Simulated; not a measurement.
**Single-point calculation of CH3Cl4NW (charge +1)**

The run: single-point calculation of CH3Cl4NW (W(NMe)Cl4), charge +1, multiplicity 2. Method and program: UHF-CCSD(T), frozen core/def2-SVP.

The geometry comes from this level: PBE-D4/def2-SVP.

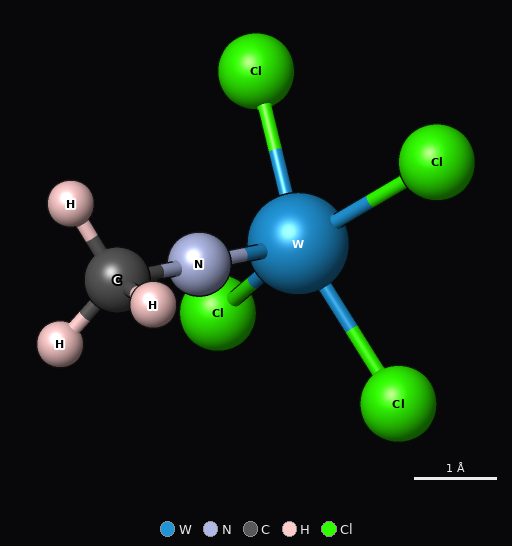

**Figure 1.** The structure as given in the input (ball-and-stick view, seen at a tilt). Sticks mark near contacts. Bond lengths as drawn: Cl–W 2.33 Å, C–H 1.11 Å, C–N 1.41 Å and N–W 1.72 Å.

**Input**
```yaml
crystal:
  periodic: [false, false, false]
  atoms:
    - {symbol: W, position_ang: [0.013187, 0.012574, -1.337472]}
    - {symbol: N, position_ang: [0.006548, 0.001827, 0.384102]}
    - {symbol: C, position_ang: [-0.013993, -0.014824, 1.796707]}
    - {symbol: H, position_ang: [-1.052618, 0.130613, 2.165479]}
    - {symbol: H, position_ang: [0.365398, -0.989094, 2.174214]}
    - {symbol: H, position_ang: [0.625904, 0.799186, 2.200788]}
    - {symbol: Cl, position_ang: [2.290407, 0.021740, -1.845715]}
    - {symbol: Cl, position_ang: [0.007500, 2.291562, -1.836910]}
    - {symbol: Cl, position_ang: [-2.263414, 0.008273, -1.845297]}
    - {symbol: Cl, position_ang: [0.021082, -2.261847, -1.855885]}
basis:
  gaussian: {orbitals: def2-SVP, initial_orbitals: start.molden}
total_charge: 1
magnetization: {spin_polarized: true, initial_magnetization: 1}
correlation: {method: ccsd_t}
scf: {omitted_lower_state_checks: [starts, cluster_reference]}
output: {orbitals: {seedname: orbitals}}
```

Machine: 4 threads of Arm Neoverse V1, 23 GiB of memory available, shared host.

Launch command:
```bash
dft run in.yaml --threads 4 --pin off --events-out ev --progress --plain --max-ram 4787MiB
```

**The program's output**
```
Functional definition: HF
  name "HF"
  cite "Fock, Z. Phys. 61, 126 (1930) doi:10.1007/BF01340294"
  parent pbe
  exchange = exact_x
  correlation = 0
these checks for a lower state are left out or cut short: starts, cluster_reference
1403 factors; integrals over basis functions are off by at most 1.3e-3 eV
mean field evaluation 1: about -54354.6024 eV, gradient 2.8e1 eV
mean field evaluation 2: about -54356.2009 eV, gradient 1.7e0 eV
mean field evaluation 4: about -54356.9713 eV, gradient 1.5e0 eV
mean field evaluation 8: about -54357.0510 eV, gradient 2.0e-3 eV
mean field -54357.05096047 eV, -1997.5847782648 hartree, gradient 2.6e-6 eV, S^2 1.442569; 0 other end points of the search recorded, 0 dependent functions left out
22 core orbitals not correlated: weight in the atoms' cores, before any rotation towards them, 1.000 or more for the frozen orbitals, at most 0.000 for the correlated occupied ones
reference -54357.05096047 eV, -1997.5847782648 hartree; 27, 26 occupied and 98, 99 virtual orbitals, 1403 factors
second order -31.74022702 eV of doubles, -0.00000000 eV of singles
cycle   1  -30.99278208 eV  change    7.5e-1 eV  update   2.8e-1
cycle   2  -32.43017895 eV  change    -1.4e0 eV  update   1.3e-1
cycle   3  -33.05671951 eV  change   -6.3e-1 eV  update   9.0e-2
cycle   4  -33.29496213 eV  change   -2.4e-1 eV  update   5.4e-2
cycle   5  -33.36499488 eV  change   -7.0e-2 eV  update   3.2e-2
cycle   6  -33.39970990 eV  change   -3.5e-2 eV  update   1.7e-2
cycle   7  -33.42552877 eV  change   -2.6e-2 eV  update   1.6e-2
cycle   8  -33.44073750 eV  change   -1.5e-2 eV  update   1.3e-2
cycle   9  -33.45482991 eV  change   -1.4e-2 eV  update   1.1e-2
cycle  10  -33.45664789 eV  change   -1.8e-3 eV  update   7.6e-3
cycle  11  -33.45418980 eV  change    2.5e-3 eV  update   4.9e-3
cycle  12  -33.45501213 eV  change   -8.2e-4 eV  update   2.3e-3
cycle  13  -33.45640690 eV  change   -1.4e-3 eV  update   1.9e-3
cycle  14  -33.45676906 eV  change   -3.6e-4 eV  update   1.4e-3
cycle  15  -33.45908569 eV  change   -2.3e-3 eV  update   1.1e-3
cycle  16  -33.45828124 eV  change    8.0e-4 eV  update   9.3e-4
cycle  17  -33.45885180 eV  change   -5.7e-4 eV  update   7.9e-4
cycle  18  -33.45924461 eV  change   -3.9e-4 eV  update   6.4e-4
cycle  19  -33.45989041 eV  change   -6.5e-4 eV  update   4.9e-4
cycle  20  -33.46040579 eV  change   -5.2e-4 eV  update   3.5e-4
cycle  21  -33.46030273 eV  change    1.0e-4 eV  update   2.0e-4
cycle  22  -33.45997018 eV  change    3.3e-4 eV  update   1.3e-4
cycle  23  -33.45981026 eV  change    1.6e-4 eV  update   7.1e-5
cycle  24  -33.45964597 eV  change    1.6e-4 eV  update   4.6e-5
cycle  25  -33.45957203 eV  change    7.4e-5 eV  update   2.8e-5
cycle  26  -33.45953348 eV  change    3.9e-5 eV  update   2.3e-5
```

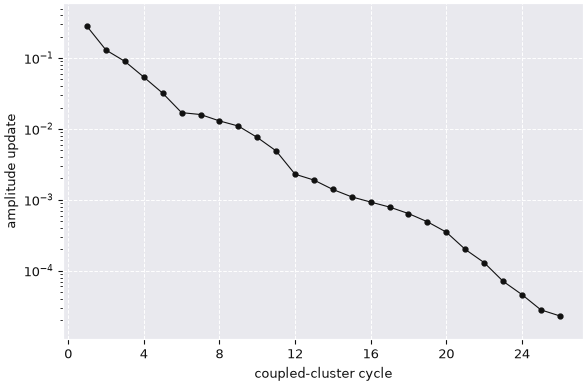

**Figure 2.** Convergence of the coupled-cluster equations: amplitude update against the coupled-cluster cycle. The residual falls at every step.

```
perturbative correction -1.63864578 eV, -0.0602191215 hartree
Total energy: -54392.14913972 eV, -1998.8746125619 hartree
Checks for a lower state left out: starts, cluster_reference
```

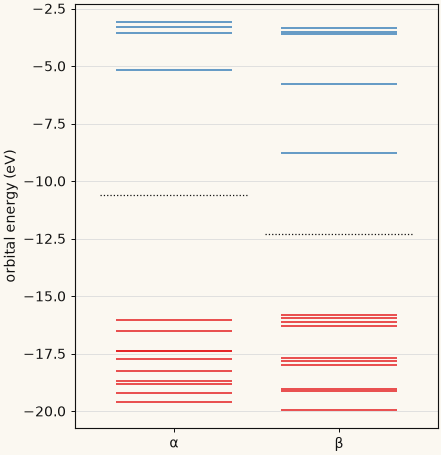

**Figure 3.** Orbital energies near the frontier for α and β spins; the dotted line parts filled from empty levels, and levels within 0.02 eV of each other stand side by side. α: highest filled −16.05 eV, lowest empty −5.16 eV, 10.89 eV apart; β: highest filled −15.84 eV, lowest empty −8.76 eV, 7.08 eV apart.

**Results in brief**

| quantity | value |
| --- | --- |
| outcome | converged |
| total energy | −54392.1491 eV |
| mean-field energy | −54357.0510 eV |
| CCSD correlation | −33.4595 eV |
| (T) correction | −1.6386 eV |
| T1 diagnostic | 0.061 |
| ⟨S²⟩ | 1.443 |
| SCF solution under orbital rotations | stable |
| HOMO (either spin) | −15.84 eV |
| LUMO (either spin) | −8.76 eV |
| wall time | 5.5 min (CPU time 22 min) |
| peak memory | 3.2 GiB |

⟨S²⟩ is 1.44 against 0.75 for a pure state: the solution is spin-contaminated.
